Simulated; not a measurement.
# SiRu: structure types compared, part 3 of 3

Which of 2 starting structures gives the lowest energy for SiRu? Each is relaxed alike.

DFT PBE, scalar-relativistic, plane waves, PAW. Earlier steps stand in the parts before.

## 8. A loose first relaxation (candidate B)

Input file input.yaml:

```yaml
crystal:
  lattice:
    - [2.91612407, 0.0, 0.0]
    - [0.0, 2.91612407, 0.0]
    - [0.0, 0.0, 2.91612407]
  atoms:
    - { symbol: Si, position: [0.5, 0.5, 0.5] }
    - { symbol: Ru, position: [0.0, 0.0, 0.0] }
basis:
  ecutwfc: 420
kpoints:
  mp_grid: { grid: [6, 6, 6] }
hamiltonian:
  xc: pbe
scf:
  occupations: { method: gaussian, width: 0.1 }
  lower_state_search: "off"
output:
  forces: true
  stress: true
  eigenvalues: true
relax:
  adjacent_minimum: "off"
  f_tol: 0.04
  max_steps: 70
  cell: { stress_tol: 0.4 }
```

Launch:

```
dft run input.yaml --threads 1 --pin off --max-ram 2560MiB --backend cpu --events-out ev --progress --plain --runs-dir out
```

The log of the run:

```text
Warning: RAYON_NUM_THREADS=1 ignored (pool sized by the plan → 1); use --threads N
Engine: dft, aarch64-unknown-linux-gnu
Pseudopotentials: kind: paw
Pseudopotential: Si, paw, valence charge 4, recommended cutoff 420 eV (normal), Si.paw
Pseudopotential: Ru, paw, valence charge 16, recommended cutoff 420 eV (normal), Ru.paw
Functional definition: PBE
  parameter kappa = 0.804
  parameter beta = 0.06672455060314922
  exchange = pbe_x(kappa = kappa, mu = beta*pi^2/3)
  correlation = pbe_c(beta = beta)
Crystal: 2 atoms, lattice volume = 24.798 Å³
Basis set: ecut = 420 eV, 461 PW (Γ), exchange–correlation on 40×40×40 points (8 copies of the dense FFT grid, shifted against one another)
Bands: 14, of which v1, the nominal top of the filled ones, is band 10 counted from 1 (9 counted from 0)
Symmetry: 48 space group operations
Space group: Pm-3m (ITA 221), of the structure as read, at distance tolerance 2.9e-5 Å
k-points: 20 of 216
Non-local potential: Si, projectors of the file, l = 0: 2, l = 1: 2, l = 2: 2
Non-local potential: Ru, projectors of the file, l = 0: 3, l = 1: 2, l = 2: 2, l = 3: 1
PAW form: soft (Blöchl's): semilocal exchange-correlation on the pseudo side does not see the compensation charge
PAW one-centre angular grid: Si, 110 points (default); XC on 64 Gauss nodes
PAW one-centre angular grid: Ru, 590 points (default); XC on 64 Gauss nodes
Initial density: superposition of atomic densities (neutral atoms: chi_scale 0, normalization atom), corrected by the library's trained network
Initial wavefunctions: pseudopotential atomic-orbital guess
Functional: x = pbe(κ = 0.804, μ = 0.2195149727645171), c = pbe(β = 0.06672455060314922)
SCF iter   1: F=—  HF=-6515.762344 eV  |F-HF|=—  |Δ(HF+E_count)|=         —  Δρ=9.59e-3  dr2=2.70e-2  ethr=1.77e-3  ⟨swp⟩=5.0  Hψ=1527  notcnv=0
preconditioner: auto → none  [insulator: Δε(μ)=0.202 eV  Ē_g=9.052 eV  σ=0.100 eV  W_gap=0.65  n_scr=6 (ndim 8)  ℏωp=25.8 eV  f_vac=0.000  D(μ)=0.60/eV (n_scr^D=0)  ε∞_Penn≈9.1]
SCF iter   2: F=—  HF=-6515.756321 eV  |F-HF|=—  |Δ(HF+E_count)|=   6.02e-3  Δρ=3.49e-3  dr2=2.56e-3  ethr=1.35e-4  ⟨swp⟩=1.1  Hψ=441  notcnv=0
SCF iter   3: F=—  HF=-6515.755508 eV  |F-HF|=—  |Δ(HF+E_count)|=   8.13e-4  Δρ=7.17e-4  dr2=8.38e-5  ethr=1.28e-5  ⟨swp⟩=2.1  Hψ=337  notcnv=0
SCF iter   4: F=—  HF=-6515.755526 eV  |F-HF|=—  |Δ(HF+E_count)|=   1.83e-5  Δρ=8.32e-5  dr2=4.18e-7  ethr=4.19e-7  ⟨swp⟩=2.0  Hψ=338  notcnv=0
iter 5 did not close the SCF: its close was put off for the readings that it lacked (scf_convergence_deferred on its scf_iter line)
SCF iter   5: F=-6515.755526 eV  HF=-6515.755526 eV  |F-HF|=4.10e-9  |Δ(HF+E_count)|=   4.31e-7  Δρ=9.13e-6  dr2=5.01e-9  ethr=2.09e-9  ⟨swp⟩=2.2  Hψ=456  notcnv=0
SCF iter   6: F=-6515.755526 eV  HF=-6515.755526 eV  |F-HF|=1.27e-11  |Δ(HF+E_count)|=   3.90e-9  Δρ=4.90e-7  dr2=3.20e-11  ethr=2.51e-11  ⟨swp⟩=2.0  Hψ=888  notcnv=0
SCF 1 converged in 6 iterations: F = -6515.755526 eV  dr2 = 3.20e-11
relax step   1: F+E_penalty+E_count = -6515.75552650 eV  Δ(F+E_penalty+E_count) = +0.000e0 eV  max|allowed force component| = 8.546e-31 eV/Å  Δτ_max = 0.0000 Å  P = +5.972 GPa  Ω = 24.798 Å³  (6 SCF iters, dr2 threshold 1.00e-7 eV, accepted)
Crystal: 2 atoms, lattice volume = 25.436 Å³
Basis set: ecut = 420 eV, 485 PW (Γ), exchange–correlation on 40×40×40 points (8 copies of the dense FFT grid, shifted against one another)
Initial density: handed on by an earlier stage of this run
Initial wavefunctions: those handed on with the density
iter 1 solved again at ethr=2.15e-5 eV; its pass at ethr=3.10e-3 eV (dr2=4.29e-3 eV) is discarded
SCF iter   1: F=—  HF=-6515.766166 eV  |F-HF|=—  |Δ(HF+E_count)|=         —  Δρ=3.60e-3  dr2=4.69e-3  ethr=2.15e-5  ⟨swp⟩=1.5  Hψ=1778  notcnv=0
preconditioner: auto → none  [insulator: Δε(μ)=0.117 eV  Ē_g=8.851 eV  σ=0.100 eV  W_gap=0.51  n_scr=6 (ndim 8)  ℏωp=25.5 eV  f_vac=0.000  D(μ)=0.88/eV (n_scr^D=6)  ε∞_Penn≈9.3]
SCF iter   2: F=—  HF=-6515.765329 eV  |F-HF|=—  |Δ(HF+E_count)|=   8.37e-4  Δρ=1.24e-3  dr2=5.07e-4  ethr=2.15e-5  ⟨swp⟩=1.3  Hψ=317  notcnv=0
SCF iter   3: F=—  HF=-6515.765223 eV  |F-HF|=—  |Δ(HF+E_count)|=   1.06e-4  Δρ=2.17e-4  dr2=1.28e-5  ethr=2.53e-6  ⟨swp⟩=1.8  Hψ=339  notcnv=0
SCF iter   4: F=—  HF=-6515.765252 eV  |F-HF|=—  |Δ(HF+E_count)|=   2.86e-5  Δρ=3.00e-5  dr2=7.60e-8  ethr=6.38e-8  ⟨swp⟩=2.2  Hψ=381  notcnv=0
iter 5 did not close the SCF: its close was put off for the readings that it lacked (scf_convergence_deferred on its scf_iter line)
SCF iter   5: F=-6515.765252 eV  HF=-6515.765252 eV  |F-HF|=1.74e-9  |Δ(HF+E_count)|=   6.76e-8  Δρ=3.16e-6  dr2=2.09e-9  ethr=3.80e-10  ⟨swp⟩=2.4  Hψ=444  notcnv=0
SCF iter   6: F=-6515.765252 eV  HF=-6515.765252 eV  |F-HF|=1.09e-11  |Δ(HF+E_count)|=  2.29e-10  Δρ=5.72e-7  dr2=1.20e-11  ethr=1.04e-11  ⟨swp⟩=1.4  Hψ=774  notcnv=0
SCF 2 converged in 6 iterations: F = -6515.765252 eV  dr2 = 1.20e-11
relax step   2: F+E_penalty+E_count = -6515.76525165 eV  Δ(F+E_penalty+E_count) = -9.725e-3 eV  max|allowed force component| = 2.876e-31 eV/Å  Δτ_max = 0.0000 Å  P = -0.779 GPa  Ω = 25.436 Å³  energy of the carried Pulay correction = -2.264e-4 eV  (6 SCF iters, dr2 threshold 2.00e-7 eV, accepted)
Crystal: 2 atoms, lattice volume = 25.361 Å³
iter 1 solved again at ethr=2.86e-7 eV; its pass at ethr=3.10e-3 eV (dr2=5.72e-5 eV) is discarded
SCF iter   1: F=—  HF=-6515.765457 eV  |F-HF|=—  |Δ(HF+E_count)|=         —  Δρ=4.05e-4  dr2=5.74e-5  ethr=2.86e-7  ⟨swp⟩=2.0  Hψ=1570  notcnv=0
preconditioner: auto → none  [insulator: Δε(μ)=0.147 eV  Ē_g=8.871 eV  σ=0.100 eV  W_gap=0.58  n_scr=6 (ndim 8)  ℏωp=25.5 eV  f_vac=0.000  D(μ)=0.77/eV (n_scr^D=6)  ε∞_Penn≈9.3]
SCF iter   2: F=—  HF=-6515.765473 eV  |F-HF|=—  |Δ(HF+E_count)|=   1.60e-5  Δρ=1.34e-4  dr2=5.22e-6  ethr=2.86e-7  ⟨swp⟩=1.5  Hψ=323  notcnv=0
iter 3 did not close the SCF: its close was put off for the readings that it lacked (scf_convergence_deferred on its scf_iter line)
SCF iter   3: F=-6515.765472 eV  HF=-6515.765472 eV  |F-HF|=1.05e-7  |Δ(HF+E_count)|=   1.12e-6  Δρ=2.69e-5  dr2=1.67e-7  ethr=2.61e-8  ⟨swp⟩=1.6  Hψ=310  notcnv=0
iter 4 did not close the SCF: its close was put off for the readings that it lacked (scf_convergence_deferred on its scf_iter line)
SCF iter   4: F=-6515.765472 eV  HF=-6515.765472 eV  |F-HF|=2.00e-10  |Δ(HF+E_count)|=   1.27e-8  Δρ=3.46e-6  dr2=1.09e-9  ethr=8.37e-10  ⟨swp⟩=2.1  Hψ=359  notcnv=0
iter 5 did not close the SCF: its close was put off for the readings that it lacked (scf_convergence_deferred on its scf_iter line)
SCF iter   5: F=-6515.765472 eV  HF=-6515.765472 eV  |F-HF|=2.82e-11  |Δ(HF+E_count)|=  3.52e-10  Δρ=4.40e-7  dr2=3.77e-11  ethr=5.45e-12  ⟨swp⟩=2.0  Hψ=470  notcnv=0
SCF iter   6: F=-6515.765472 eV  HF=-6515.765472 eV  |F-HF|=0.00e0  |Δ(HF+E_count)|=  2.73e-12  Δρ=5.28e-8  dr2=1.09e-13  ethr=1.00e-12  ⟨swp⟩=1.0  Hψ=640  notcnv=0
SCF 3 converged in 6 iterations: F = -6515.765472 eV  dr2 = 1.09e-13
relax step   3: F+E_penalty+E_count = -6515.76547233 eV  Δ(F+E_penalty+E_count) = -2.207e-4 eV  max|allowed force component| = 2.630e-31 eV/Å  Δτ_max = 0.0000 Å  P = -0.044 GPa  Ω = 25.361 Å³  energy of the carried Pulay correction = -2.000e-4 eV  (6 SCF iters, dr2 threshold 2.00e-7 eV, accepted)
Initial wavefunctions: pseudopotential atomic-orbital guess (no wavefunctions were taken with the density)
iter 1 solved again at ethr=9.21e-8 eV; its pass at ethr=3.10e-3 eV (dr2=1.84e-5 eV) is discarded
SCF iter   1: F=—  HF=-6515.765635 eV  |F-HF|=—  |Δ(HF+E_count)|=         —  Δρ=4.52e-5  dr2=8.45e-8  ethr=9.21e-8  ⟨swp⟩=3.0  Hψ=2286  notcnv=0
preconditioner: auto → none  [insulator: Δε(μ)=0.148 eV  Ē_g=8.872 eV  σ=0.100 eV  W_gap=0.58  n_scr=6 (ndim 8)  ℏωp=25.5 eV  f_vac=0.000  D(μ)=0.77/eV (n_scr^D=6)  ε∞_Penn≈9.3]
SCF iter   2: F=—  HF=-6515.765660 eV  |F-HF|=—  |Δ(HF+E_count)|=   2.50e-5  Δρ=2.20e-5  dr2=1.71e-8  ethr=4.22e-10  ⟨swp⟩=2.5  Hψ=489  notcnv=0
iter 3 did not close the SCF: its close was put off for the readings that it lacked (scf_convergence_deferred on its scf_iter line)
SCF iter   3: F=-6515.765660 eV  HF=-6515.765660 eV  |F-HF|=3.27e-10  |Δ(HF+E_count)|=   1.58e-8  Δρ=2.99e-6  dr2=5.42e-10  ethr=8.53e-11  ⟨swp⟩=2.5  Hψ=486  notcnv=0
iter 4 did not close the SCF: its close was put off for the readings that it lacked (scf_convergence_deferred on its scf_iter line)
SCF iter   4: F=-6515.765660 eV  HF=-6515.765660 eV  |F-HF|=1.55e-11  |Δ(HF+E_count)|=  4.57e-10  Δρ=6.63e-7  dr2=3.76e-11  ethr=2.71e-12  ⟨swp⟩=2.9  Hψ=478  notcnv=0
iter 5 did not close the SCF: its close was put off for the readings that it lacked (scf_convergence_deferred on its scf_iter line)
SCF iter   5: F=-6515.765660 eV  HF=-6515.765660 eV  |F-HF|=1.82e-12  |Δ(HF+E_count)|=  2.00e-11  Δρ=1.35e-7  dr2=2.75e-12  ethr=1.00e-12  ⟨swp⟩=1.0  Hψ=280  notcnv=0
SCF iter   6: F=-6515.765660 eV  HF=-6515.765660 eV  |F-HF|=1.82e-12  |Δ(HF+E_count)|=  1.82e-12  Δρ=3.96e-8  dr2=2.32e-13  ethr=1.00e-12  ⟨swp⟩=2.0  Hψ=668  notcnv=0
SCF 4 converged in 6 iterations: F = -6515.765660 eV  dr2 = 2.32e-13
relax step   4: F+E_penalty+E_count = -6515.76566044 eV  Δ(F+E_penalty+E_count) = -1.881e-4 eV  max|allowed force component| = 1.643e-31 eV/Å  Δτ_max = 0.0000 Å  P = -0.047 GPa  Ω = 25.361 Å³  stress off target by 4.65e-2 GPa  SCF on the basis re-selected at this cell (its energy is not comparable with the rows above)  (6 SCF iters)
basis re-selected at this cell: Δ(F+E_penalty+E_count) = -1.881e-4 eV, ΔP = -0.002 GPa vs the last step (what re-selecting the basis moved, of the pressure what is left beyond the Pulay correction that the steps carried, after the strain that the cell walked since its last selection, with what the two solves' SCF thresholds leave and, on support functions, any second-order correction that the steps lacked; it is no measure of the basis error at this ecutwfc). This SCF's stress stands 4.65e-2 GPa from its target on what of the cell is left free (relax.cell.stress_tol is 4.00e-1 GPa) and its largest allowed force component is 1.64e-31 eV/Å (relax.f_tol is 4.00e-2 eV/Å): within both
SCF converged after 6 iterations
Free energy (F): -6515.765660 eV
Harris-Foulkes:  -6515.765660 eV  (|F-HF|=1.82e-12)
Internal energy: -6515.761792 eV  (E = F + TS)
E sigma→0 (E₀):  -6515.763726 eV
Entropy (-TS):   -0.003868 eV (-1.934 meV/atom)
Fermi energy:    19.588623 eV
--- Per-component energies (eV) ---
  E_band       = -75.755778
  E_kinetic    = 561.785925
  E_local      = -1669.933015  (includes V_loc(G=0)·N_el)
  E_nonlocal   = 368.230099
  E_hartree    = 589.445757
  E_xc         = -248.620506
  E_vxc        = -289.916855  (∫ρ·V_xc dr)
  E_paw        = -3973.909229  (= ΣΔE_a)
  E_vpaw       = -224.813241  (= ΣTr[D̂ρ^β])
  E_aug_tail   = -0.000212  (compensation charges beyond the density's cutoff)
  E_ewald      = -2142.760611
  E_smearing   = -0.003868  (= −TS)
  E_closure    = 0.000000  (closes the sum)
  Σ components = -6515.765660   (vs F -6515.765660, Δ=0.00e0)
--- Forces (eV/Å), atoms counted from 1 ---
  atom   1  Si     0.00000000     0.00000000     0.00000000
  atom   2  Ru    -0.00000000    -0.00000000     0.00000000
  max |Σ_I F_I| component: 3.29e-31 eV/Å
--- Stress (GPa, compression-positive) ---
       -0.046522       0.000000      -0.000000
        0.000000      -0.046522       0.000000
       -0.000000       0.000000      -0.046522
  P = ⅓ Tr σ = -0.0465 GPa (-0.465 kbar)
--- Band table (eV; the first three rows and the last of 20) ---
  k-point 0: bands = ["-53.8138", "-23.7480", "-23.7480", "-23.7480", "6.1105", "14.1147", "14.1147", "18.1993", "18.1993", "18.1993", "21.7269", "21.7269", "21.7269", "28.4361"]
  k-point 1: bands = ["-53.8088", "-23.8134", "-23.7422", "-23.7422", "6.6341", "14.0549", "14.3219", "17.3447", "17.3447", "18.2766", "20.3274", "22.9758", "22.9758", "27.3121"]
  k-point 2: bands = ["-53.7986", "-23.9427", "-23.7308", "-23.7308", "8.0939", "12.8275", "14.7906", "16.2590", "16.2590", "18.4369", "19.7363", "25.3288", "25.3288", "25.4520"]
  k-point 19: bands = ["-53.7544", "-23.9406", "-23.9406", "-23.9406", "12.1748", "12.1748", "12.1748", "15.8662", "19.8255", "19.8255", "21.9065", "21.9065", "21.9065", "25.3720"]
--- Relaxed structure (3 steps of the walk, 3 accepted, 1 SCFs on fresh bases) ---
  F+E_penalty+E_count = -6515.76566044 eV   max|allowed force component| = 1.643e-31 eV/Å   (the final SCF, on the basis selected at the relaxed cell)
  cell:  # Å, volume = 25.3609 Å³
    - [2.938019555599249, 3.2098832406453945e-35, -3.209883240645393e-35]
    - [1.6049416203226966e-34, 2.938019555599249, 0.0]
    - [-1.6049416203226966e-34, 0.0, 2.938019555599249]
  atoms:
    - { symbol: Si, position: [0.5, 0.5, 0.5] }
    - { symbol: Ru, position: [3.192134893585528e-34, 6.054048936110467e-35, -1.1007361702019064e-35] }
```

Run time: 2.8 s. Hardware: 1 thread of Arm Neoverse V1, shared host; peak memory 0.27 GiB.

The steps of the relaxation:

```csv
step,E - E(step 1) (eV/cell),largest force component (eV/Å),pressure (GPa),volume (Å³)
1,0.0000,0.0000,5.97,24.80
2,-0.0097,0.0000,-0.78,25.44
3,-0.0099,0.0000,-0.04,25.36
4,-0.0101,0.0000,-0.05,25.36
```

Step 1 is the start. Step 4 repeats the geometry before it on a plane-wave basis chosen anew for that cell, so its energy need not be comparable with the rows above.

|  | before | after | change |
| --- | --- | --- | --- |
| a (Å) | 2.916 | 2.938 | +0.8 % |
| b (Å) | 2.916 | 2.938 | +0.8 % |
| c (Å) | 2.916 | 2.938 | +0.8 % |
| volume (Å³/atom) | 12.40 | 12.68 | +2.3 % |
| shortest distance (Å) | 2.525 | 2.544 | +0.8 % |
| space group (0.01 Å) | Pm-3m | Pm-3m | same |

The run keeps the 48 symmetry operations of the start, so it could not have lowered the symmetry.

## 9. The relaxation (candidate B)

Input file input.yaml:

```yaml
crystal:
  lattice:
    - [2.9380195556, 0.0, 0.0]
    - [0.0, 2.9380195556, 0.0]
    - [0.0, 0.0, 2.9380195556]
  atoms:
    - { symbol: Si, position: [0.5, 0.5, 0.5] }
    - { symbol: Ru, position: [0.0, 0.0, 0.0] }
basis:
  ecutwfc: 420
kpoints:
  mp_grid: { grid: [18, 18, 18] }
hamiltonian:
  xc: pbe
scf:
  occupations: { method: gaussian, width: 0.1 }
output:
  forces: true
  stress: true
  eigenvalues: true
relax:
  adjacent_minimum: "off"
  f_tol: 0.01
  max_steps: 80
  cell: { stress_tol: 0.05 }
```

Launch:

```
dft run input.yaml --threads 1 --pin off --max-ram 2560MiB --backend cpu --events-out ev --progress --plain --runs-dir out
```

The log of the run (excerpt; [...] marks lines left out):

```text
Warning: RAYON_NUM_THREADS=1 ignored (pool sized by the plan → 1); use --threads N
[...]
Pseudopotentials: kind: paw
Pseudopotential: Si, paw, valence charge 4, recommended cutoff 420 eV (normal), Si.paw
Pseudopotential: Ru, paw, valence charge 16, recommended cutoff 420 eV (normal), Ru.paw
Functional definition: PBE
[...]
Crystal: 2 atoms, lattice volume = 25.361 Å³
[...]
--- Relaxed structure (3 steps of the walk, 3 accepted, 1 SCFs on fresh bases) ---
  F+E_penalty+E_count = -6515.75387956 eV   max|allowed force component| = 1.948e-30 eV/Å   (the final SCF, on the basis selected at the relaxed cell)
  cell:  # Å, volume = 25.3220 Å³
    - [2.9365181367500104, 0.0, 0.0]
    - [0.0, 2.9365181367500104, 0.0]
    - [0.0, 0.0, 2.9365181367500104]
  atoms:
    - { symbol: Si, position: [0.5, 0.5, 0.5] }
    - { symbol: Ru, position: [-7.647730812986609e-35, 2.1167826357372159e-35, -5.462664866418619e-36] }
```

Run time: 19 s. Hardware: 1 thread of Arm Neoverse V1, shared host; peak memory 0.36 GiB.

Step by step:

| step | E - E(step 1) (eV/cell) | largest force component (eV/Å) | pressure (GPa) | volume (Å³) |
| --- | --- | --- | --- | --- |
| 1 | 0.0000 | 0.0000 | -0.39 | 25.36 |
| 2 | -0.0001 | 0.0000 | 0.08 | 25.31 |
| 3 | -0.0001 | 0.0000 | 0.00 | 25.32 |
| 4 | 0.0000 | 0.0000 | 0.00 | 25.32 |

Step 1 is the start. Step 4 repeats the geometry before it on a plane-wave basis chosen anew for that cell, so its energy need not be comparable with the rows above.

|  | before | after | change |
| --- | --- | --- | --- |
| a (Å) | 2.938 | 2.937 | -0.1 % |
| b (Å) | 2.938 | 2.937 | -0.1 % |
| c (Å) | 2.938 | 2.937 | -0.1 % |
| volume (Å³/atom) | 12.68 | 12.66 | -0.2 % |
| shortest distance (Å) | 2.544 | 2.543 | -0.1 % |
| space group (0.01 Å) | Pm-3m | Pm-3m | same |

Forces and stress were held to the start's 48 operations: a distortion of lower symmetry was not tested.

## 10. Variant: mp_grid.shift [0.5, 0.5, 0.5]

Input file input.yaml:

```yaml
crystal:
  lattice:
    - [2.9365181368, 0.0, 0.0]
    - [0.0, 2.9365181368, 0.0]
    - [0.0, 0.0, 2.9365181368]
  atoms:
    - { symbol: Si, position: [0.5, 0.5, 0.5] }
    - { symbol: Ru, position: [0.0, 0.0, 0.0] }
basis:
  ecutwfc: 420
kpoints:
  mp_grid: { grid: [18, 18, 18], shift: [0.5, 0.5, 0.5] }
hamiltonian:
  xc: pbe
scf:
  occupations: { method: gaussian, width: 0.1 }
output:
  forces: true
  eigenvalues: true
  stress: true
```

Launch:

```
dft run input.yaml --threads 1 --pin off --max-ram 2560MiB --backend cpu --events-out ev --progress --plain --runs-dir out
```

The log of the run (excerpt; [...] marks lines left out):

```text
Warning: RAYON_NUM_THREADS=1 ignored (pool sized by the plan → 1); use --threads N
[...]
Pseudopotentials: kind: paw
Pseudopotential: Si, paw, valence charge 4, recommended cutoff 420 eV (normal), Si.paw
Pseudopotential: Ru, paw, valence charge 16, recommended cutoff 420 eV (normal), Ru.paw
Functional definition: PBE
[...]
Crystal: 2 atoms, lattice volume = 25.322 Å³
[...]
  atom   2  Ru    -0.00000000    -0.00000000    -0.00000000
[...]
--- Stress (GPa, compression-positive) ---
       -0.053459      -0.000000       0.000000
        0.000000      -0.053459      -0.000000
        0.000000       0.000000      -0.053459
  P = ⅓ Tr σ = -0.0535 GPa (-0.535 kbar)
--- Band table (eV; the first three rows and the last of 165) ---
  k-point 0: bands = ["-53.7259", "-23.6654", "-23.6651", "-23.6651", "6.1671", "14.1794", "14.1794", "18.1675", "18.2220", "18.2220", "21.7661", "21.7661", "21.8021", "28.4980"]
[...]
```

It took 3.1 s on 1 thread of Arm Neoverse V1, shared host; peak memory 0.32 GiB.

| run | ending | energy change | pressure (GPa) | gap (eV) | force (eV/Å) | cycles | time |
| --- | --- | --- | --- | --- | --- | --- | --- |
| step 9 | converged | 0 | 0.0 | 0.00 | 0.00 | - | 19 s |
| variant | converged | +0.5 meV/atom | -0.1 | 0.00 | 0.00 | 6 | 3.1 s |

Changing the k-point mesh moves the energy by +0.5 meV/atom. Sampling errors of the energy have no fixed sign.

## 11. Ranking

This closing draws on all 3 parts.

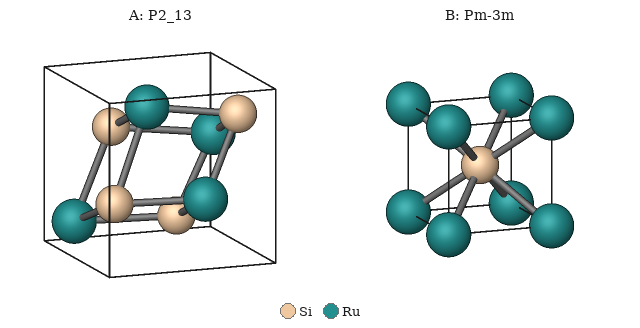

The relaxed structures, one cell each, at one scale.

Formation energies count from the elements, computed with the same settings in runs not shown here.

```
candidate                                                             start  space group at the end  atoms  volume (Å³/atom)  energy above the lowest (meV/atom)  gap on the mesh (eV)  formation energy (eV/atom)
        A  structure listed in a database for this formula (P2_13, No. 198)                   P2_13      8             13.28                                 0.0                  0.23                      -0.633
        B  structure listed in a database for this formula (Pm-3m, No. 221)                   Pm-3m      2             12.66                                 5.9                  0.00                      -0.627
```

In words: The lowest is A, in P2_13; B follows 6 meV/atom higher. Other structures, not tried here, may lie lower. With -0.63 eV/atom the lowest lies under the elements, which doesn't yet make it stable against other compounds of them.
